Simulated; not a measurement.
# ZnInGaO4 (R3m): G0W0 against the exchange fraction of its start, part 2 of 2

Aim: G0W0 for ZnInGaO4 (R3m) as the exact-exchange fraction of the start is raised.

G0W0 on a series of starts, plane waves, PAW. Known limits of the many-body steps: not at the basis limit; d shell near the gap, gap tends to lie low; no spin-orbit coupling.

So far. Step 2 (Start PBE): The gap on the mesh goes from 1.07 eV to 2.51 eV, a correction of +1.45 eV. The program marks an edge row as in doubt. Between the two edge states, bare exchange in place of the xc potential would open the gap by 10.07 eV, and correlation takes back 8.62 eV. Step 3 (Start PBE with 20 % screened exact exchange): Against the run with 6×6×6 mesh, 355 empty bands, screening to 150 eV, PAW set soft_1 files on PBE, the gap moves by +0.72 eV, while the start moved by +1.32 eV.

### 4. Start PBE with 35 % screened exact exchange

This step: G0W0 on PBE with a share 0.35 of screened exact exchange (omega 0.2078 1/A), plane waves, PAW; PAW set soft_1.

File input.yaml:

```yaml
crystal:
  lattice:
    - [1.6803268679, 0.9701371695, 8.713405462]
    - [-1.6803268679, 0.9701371695, 8.713405462]
    - [0.0, -1.940274339, 8.713405462]
  atoms:
    - { symbol: Zn, position: [0.218382, 0.218382, 0.218382] }
    - { symbol: In, position: [0.002768, 0.002768, 0.002768] }
    - { symbol: Ga, position: [0.787034, 0.787034, 0.787034] }
    - { symbol: O, position: [0.295143, 0.295143, 0.295143] }
    - { symbol: O, position: [0.711358, 0.711358, 0.711358] }
    - { symbol: O, position: [0.121717, 0.121717, 0.121717] }
    - { symbol: O, position: [0.863599, 0.863599, 0.863599] }
kpoints:
  mp_grid: { grid: [6, 6, 6] }
hamiltonian:
  xc:
    exchange: pbe
    correlation: pbe
    exx: { coeff: 0.35, omega: 0.2078 }
  pseudopotentials: { kind: paw, paw: { folder: soft_1 } }
scf:
  occupations: { method: fixed }
gw:
  n_empty_bands: 355
  ecut_chi: 150.0
  qp_bands: [v2, c2]
  qp_kpoints: band_edges
  screening: { model: contour_deformation }
```

On the command line:

```
> dft run input.yaml --threads 3 --pin off --max-ram 92160MiB --backend cuda --events-out ev --progress --plain --runs-dir out --devices 1 --max-vram 13GiB
```

Numbers of over 12 decimals in the logs are rounded to 6 here.

The program printed:

```text
GPUs: using 1 of 1 available (devices: 1).
[...]
GPU FFT provider: cuFFT
GPU libraries: cuBLAS 13.8.2, cuFFT 12.4.0, cuSOLVER 12.3.4
Crystal: 7 atoms, lattice volume = 85.225 Å³
Basis set: ecut = 420 eV, 1667 PW (Γ)
Bands: 38, of which v1, the nominal top of the filled ones, is band 31 counted from 1 (30 counted from 0)
Symmetry: 6 space group operations
[...]
k-points: 32 of 216 (time reversal used)
[...]
1    32     10.9585   -11.8169    -3.2191   -15.5675  0.8494    11.4914    11.4900  root
     1    33     13.2203   -11.6694    -3.7104   -15.9420  0.8390    13.7847    13.7824  root
[...]
31    30      6.0299   -30.9908     4.2333   -26.9015  0.8021     6.1738     6.1740  root
    31    31      6.0299   -30.9908     4.2333   -26.9015  0.8021     6.1738     6.1740  root
    31    32     10.7147   -12.5160    -3.1030   -16.1431  0.8477    11.2403    11.2389  root
    31    33     11.1754   -11.3647    -3.1730   -15.0765  0.8492    11.7157    11.7141  root
[key lines of the parts left out:]
Free energy (F): -14976.591589 eV
Fermi energy:    6.029893 eV
```

Wall time 9.5 min (1 × NVIDIA H100 80GB HBM3 (shared by 6 runs) with 3 threads of AMD EPYC 7R13 (Zen 3), shared host); peak memory 3.4 GiB.

Numbers from this step:

* bands summed: 386
* RPA ε∞ on this mesh (eigenvalues): 3.101, 3.160, 3.160
* plane waves in the screening matrix: 347
* G0W0 gap on the mesh: 3.680 eV
* k of the valence top: -0.5, -0.5, -0.5
* k of the conduction bottom: 0, 0, 0
* starting gap on the mesh: 3.437 eV
* least direct G0W0 gap on the computed points: 3.682 eV

Against the run with 6×6×6 mesh, 355 empty bands, screening to 150 eV, PAW set soft_1 files on PBE with 20 % screened exact exchange, the gap moves by +0.45 eV, while the start moved by +1.05 eV.

### 5. Start PBE with 50 % screened exact exchange

This step: G0W0 on PBE with a share 0.5 of screened exact exchange (omega 0.2078 1/A), plane waves, PAW; PAW set soft_1.

input.yaml: that of step 4 with these lines changed.

```diff
@@ -19,3 +19,3 @@
     correlation: pbe
-    exx: { coeff: 0.35, omega: 0.2078 }
+    exx: { coeff: 0.5, omega: 0.2078 }
   pseudopotentials: { kind: paw, paw: { folder: soft_1 } }
```

The program printed:

```text
GPUs: using 1 of 1 available (devices: 1).
[...]
GPU FFT provider: cuFFT
GPU libraries: cuBLAS 13.8.2, cuFFT 12.4.0, cuSOLVER 12.3.4
Crystal: 7 atoms, lattice volume = 85.225 Å³
Basis set: ecut = 420 eV, 1667 PW (Γ)
Bands: 38, of which v1, the nominal top of the filled ones, is band 31 counted from 1 (30 counted from 0)
Symmetry: 6 space group operations
[...]
k-points: 32 of 216 (time reversal used)
[...]
1    32     11.2531   -11.2136    -3.2152   -14.8440  0.8650    11.6689    11.6682  root
     1    33     13.5867   -11.1162    -3.6078   -15.1112  0.8562    13.9748    13.9740  root
[...]
31    30      5.2400   -30.3080     3.8838   -27.1378  0.8203     5.9502     5.9536  root
    31    31      5.2400   -30.3080     3.8838   -27.1378  0.8203     5.9502     5.9536  root
    31    32     10.9769   -11.8260    -3.1426   -15.3875  0.8640    11.3965    11.3958  root
    31    33     11.4588   -10.6758    -3.1635   -14.2683  0.8655    11.8887    11.8879  root
[key lines of the parts left out:]
Free energy (F): -14979.299222 eV
Fermi energy:    5.239975 eV
```

The job ended after 13 min (1 × NVIDIA H100 80GB HBM3 (shared by 6 runs) with 3 threads; peak memory 3.4 GiB).

This step gave:

| Quantity | Value |
| --- | --- |
| bands summed | 386 |
| RPA ε∞ on this mesh (eigenvalues) | 2.786, 2.843, 2.843 |
| plane waves in the screening matrix | 347 |
| G0W0 gap on the mesh | 4.109 eV |
| k of the valence top | -0.5, -0.5, -0.5 |
| k of the conduction bottom | 0, 0, 0 |
| starting gap on the mesh | 4.531 eV |
| least direct G0W0 gap on the computed points | 4.112 eV |

Against the run with 6×6×6 mesh, 355 empty bands, screening to 150 eV, PAW set soft_1 files on PBE with 35 % screened exact exchange, the gap moves by +0.43 eV, while the start moved by +1.09 eV.

### 6. The series

All with 6×6×6 mesh, 355 empty bands, screening to 150 eV, PAW set soft_1 files. The hybrids mix exact exchange into PBE, at short range alone; the row at zero is PBE. Times are wall times on 1 × NVIDIA H100 80GB HBM3 (shared by 6 runs) with 3 threads of AMD EPYC 7R13 (Zen 3), shared host, good to a factor of about two.

| exact-exchange fraction | starting gap (eV) | G0W0 gap (eV) | shift (eV) | mean RPA ε∞ | time |
| --- | --- | --- | --- | --- | --- |
| 0 | 1.07 | 2.51 | +1.45 | 4.78 | 12 min |
| 0.2 | 2.39 | 3.23 | +0.84 | 3.59 | 7.2 min |
| 0.35 | 3.44 | 3.68 | +0.24 | 3.14 | 9.5 min |
| 0.5 | 4.53 | 4.11 | −0.42 | 2.82 | 13 min |

How the two edges are built up, in eV (the quasiparticle level is the starting level plus Σx plus Σc less Vxc):

| run | edge | start | Σx | Σc | Vxc | Z | QP |
| --- | --- | --- | --- | --- | --- | --- | --- |
| PBE | valence top | 7.82 | -33.44 | 5.45 | -27.00 | 0.74 | 6.83 |
| PBE | conduction bottom | 8.89 | -11.71 | -3.17 | -15.33 | 0.81 | 9.34 |
| PBE with 50 % screened exact exchange | valence top | 5.24 | -30.31 | 3.88 | -27.14 | 0.82 | 5.95 |
| PBE with 50 % screened exact exchange | conduction bottom | 9.77 | -10.10 | -3.26 | -13.65 | 0.87 | 10.06 |

For a hybrid start, Vxc holds its share of exact exchange.

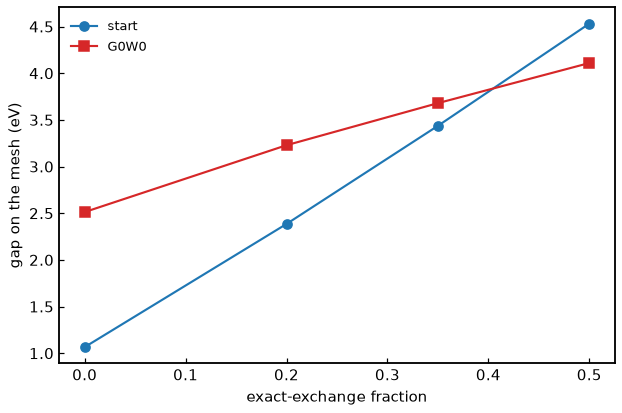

Starting and G0W0 gaps against the exact-exchange fraction.

### 7. Results

```
PBE                                   : start 1.07 eV, G0W0 2.51 eV
PBE with 20 % screened exact exchange : start 2.39 eV, G0W0 3.23 eV
PBE with 35 % screened exact exchange : start 3.44 eV, G0W0 3.68 eV
PBE with 50 % screened exact exchange : start 4.53 eV, G0W0 4.11 eV
known limits                          : not at the basis limit; d shell near the gap, gap tends to lie low; no spin-orbit coupling
```

What this shows: From 0 to 0.5 the starting gap changes by +3.47 eV and the G0W0 gap by +1.60 eV, while the mean ε∞ goes from 4.78 to 2.82. The correction changes sign near 0.40, where start and G0W0 agree at about 3.84 eV. Bands and cutoff are finite, so the gap is not at the basis limit. The miss can reach some tenths of an eV and take either sign; the mesh is an error of its own. A d shell, filled or nearly so, lies near the gap. One-shot GW converges very slowly in bands there, not always from below, and on a semilocal start the gap tends to come out low; starts rich in exact exchange can overshoot instead. The many-body steps are scalar-relativistic: spin-orbit coupling is not in them. The program marks a band-edge row as in doubt, so the gap is less sure than its digits.

[Paths, hosts, dates, memory and timing lines, banners, echoed tables and standing remarks are left out of the program output.]

[Logs are printed without paths, hosts, clocks, repeated set-up lines and the standing remarks that a program may print on its own settings, such as how far it seeks lower states.]

[Runs of the session that timed out or met a known fault of the program may be left out.]

[Cells called generated may have been cut or substituted from an entry of the Crystallography Open Database or the Materials Project.]

[Hosts, paths, dates, database ids (printed as entryN), source tags and the programs' standing remarks are cut or masked in the printed files.]
